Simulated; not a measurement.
## C6H15GaO: single-point calculation

System: C6H15GaO.
Method: RKS PBE0-D4/def2-TZVPP.

The geometry is the product side of a reaction. The reaction was set up to form Ga1–O5 and C2–C6 and to break Ga1–C2 (atoms counted from 1 in the order of the input); sticks are drawn by distance alone. The geometry comes from this level: PBE0-D4/def2-TZVP.

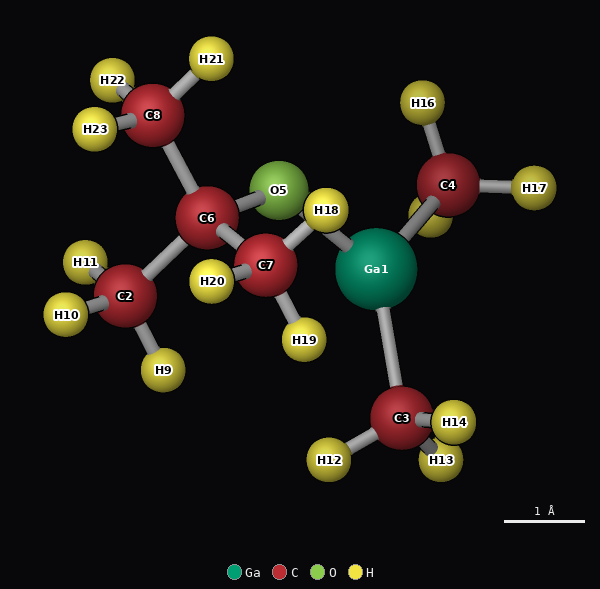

*The input geometry (ball-and-stick view, seen at a tilt; atoms are numbered from 1 in the order of the input). Sticks mark near contacts.*

Bond lengths as drawn: C–C 1.52 to 1.53 Å, C–Ga 1.96 to 1.97 Å, C–H 1.09 Å, C–O 1.41 Å and Ga–O 1.80 Å.

Input file:
```yaml
crystal:
  periodic: [false, false, false]
  atoms:
    - {symbol: Ga, position_ang: [-1.650360, -0.233229, 0.188467]}
    - {symbol: C, position_ang: [1.546735, -0.939535, -0.928761]}
    - {symbol: C, position_ang: [-2.069677, 0.392698, -1.629491]}
    - {symbol: C, position_ang: [-2.900822, -0.860733, 1.558950]}
    - {symbol: O, position_ang: [0.032076, -0.268564, 0.815770]}
    - {symbol: C, position_ang: [1.251043, 0.061360, 0.183341]}
    - {symbol: C, position_ang: [1.198622, 1.477855, -0.379257]}
    - {symbol: C, position_ang: [2.327352, -0.027588, 1.257817]}
    - {symbol: H, position_ang: [0.784529, -0.886088, -1.710846]}
    - {symbol: H, position_ang: [2.517027, -0.745022, -1.392771]}
    - {symbol: H, position_ang: [1.555031, -1.953983, -0.523850]}
    - {symbol: H, position_ang: [-1.316876, 0.083009, -2.355734]}
    - {symbol: H, position_ang: [-3.043588, 0.019327, -1.951437]}
    - {symbol: H, position_ang: [-2.110968, 1.485552, -1.640555]}
    - {symbol: H, position_ang: [-3.373713, -1.795600, 1.246858]}
    - {symbol: H, position_ang: [-2.374087, -1.032844, 2.497788]}
    - {symbol: H, position_ang: [-3.699269, -0.133900, 1.725919]}
    - {symbol: H, position_ang: [0.949101, 2.185547, 0.415110]}
    - {symbol: H, position_ang: [0.444393, 1.557954, -1.166138]}
    - {symbol: H, position_ang: [2.160855, 1.769361, -0.807751]}
    - {symbol: H, position_ang: [2.107326, 0.674170, 2.065018]}
    - {symbol: H, position_ang: [2.350006, -1.034440, 1.679640]}
    - {symbol: H, position_ang: [3.315365, 0.204594, 0.852211]}
basis:
  gaussian: {orbitals: def2-TZVPP}
hamiltonian: {xc: pbe0, dispersion: d4}
output: {orbitals: {seedname: orbitals}}
```

Machine: 4 CPU threads and a GPU, shared host.

Run as:
```bash
dft run in.yaml --threads 4 --pin off --events-out ev --progress --plain --max-ram 46080MiB --backend cuda --devices 0, --max-vram 37GiB
```

What the program printed:
```
Functional definition: PBE0
  name "PBE0"
  cite "Adamo & Barone, J. Chem. Phys. 110, 6158 (1999) doi:10.1063/1.478522"
  cite "Perdew, Burke & Ernzerhof, Phys. Rev. Lett. 77, 3865 (1996) doi:10.1103/PhysRevLett.77.3865"
  parent pbe
  parameter a = 0.25
  parameter kappa = 0.804
  parameter beta = 0.06672455060314922
  exchange = (1 - a)*pbe_x(kappa = kappa, mu = beta*pi^2/3) + a*exact_x
  correlation = pbe_c(beta = beta)
2529 factors; their error is unknown
mean field evaluation 1: about -60856.0385 eV, gradient 1.1e2 eV
mean field evaluation 2: about -60833.1461 eV, gradient 1.5e2 eV
mean field evaluation 4: about -60879.2796 eV, gradient 6.2e0 eV
mean field evaluation 8: about -60879.5248 eV, gradient 7.3e-1 eV
mean field evaluation 16: about -60879.5255 eV, gradient 9.8e-5 eV
mean field -60879.52554896 eV, -2237.2812982998 hartree, gradient 1.7e-5 eV, S^2 0.000000; 0 other end points of the search recorded, 0 dependent functions left out
reference -60879.52559507 eV, -2237.2812999944 hartree; 45, 45 occupied and 430, 430 virtual orbitals, 2529 factors
Total energy: -60880.01201621 eV, -2237.2991756413 hartree
```

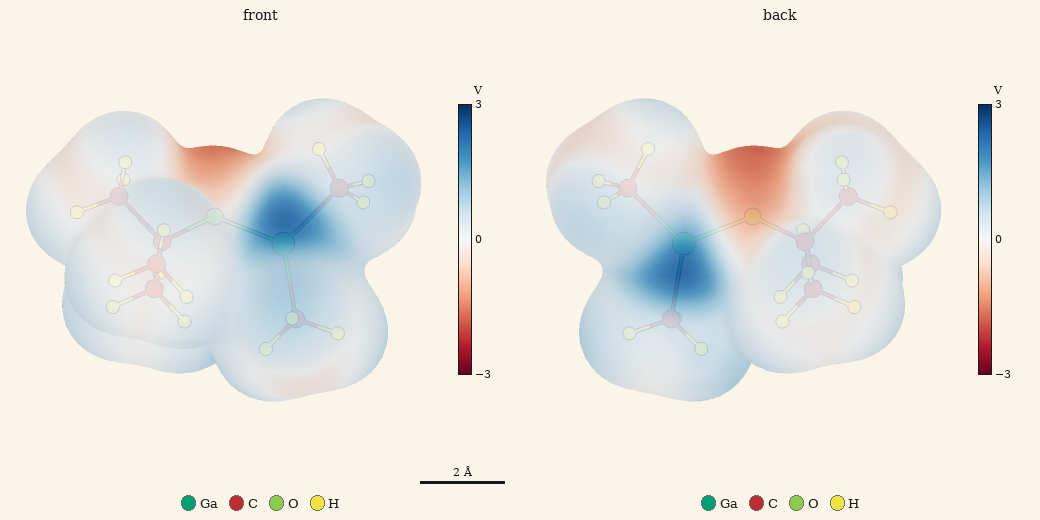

*The molecular electrostatic potential painted on the density surface at 0.002 e/bohr³, seen at a tilt and from behind; the colour scale runs from red (negative) to blue (positive).*

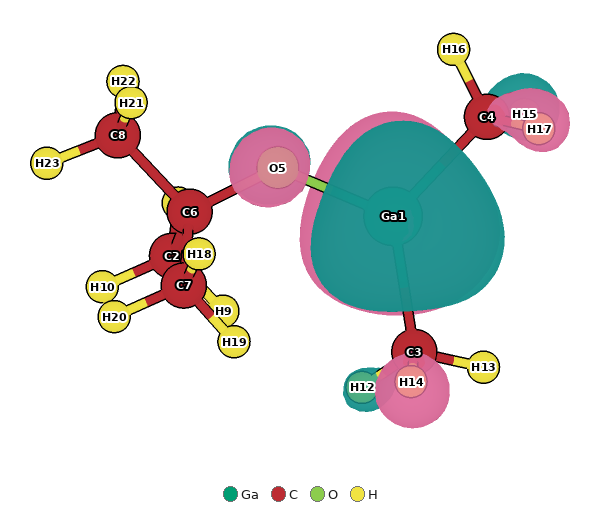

*The LUMO at ±0.1 Å⁻³ᐟ² (teal and pink are the two phases), seen face on.*

By Hirshfeld shares it lies mainly on Ga1 (65 %). Its energy is −0.23 eV.

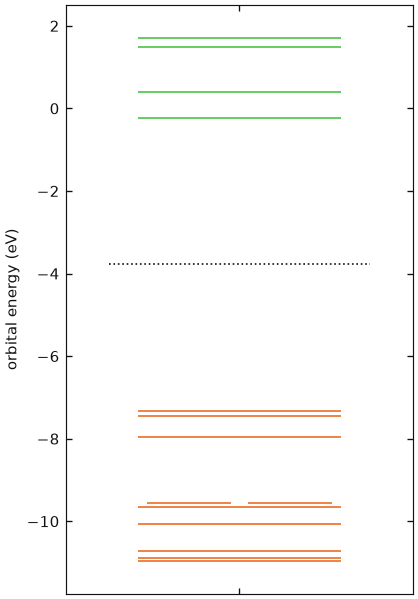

*Orbital energies near the frontier; the dotted line parts filled from empty levels, and levels within 0.02 eV of each other stand side by side.*

Highest filled −7.32 eV, lowest empty −0.23 eV, 7.09 eV apart.

Results in brief:

```tsv
quantity	value
outcome	converged
total energy	−60880.0120 eV
mean-field energy	−60879.5256 eV
dispersion energy	−0.4864 eV
SCF solution under orbital rotations	stable
HOMO	−7.32 eV
LUMO	−0.23 eV
wall time	2.1 s (CPU time 3.2 s)
peak memory	1.1 GiB
```

Hardware used: one NVIDIA H100 GPU, with 4 threads of AMD EPYC 7R13. The machine and GPU were shared, and the program was a development build.
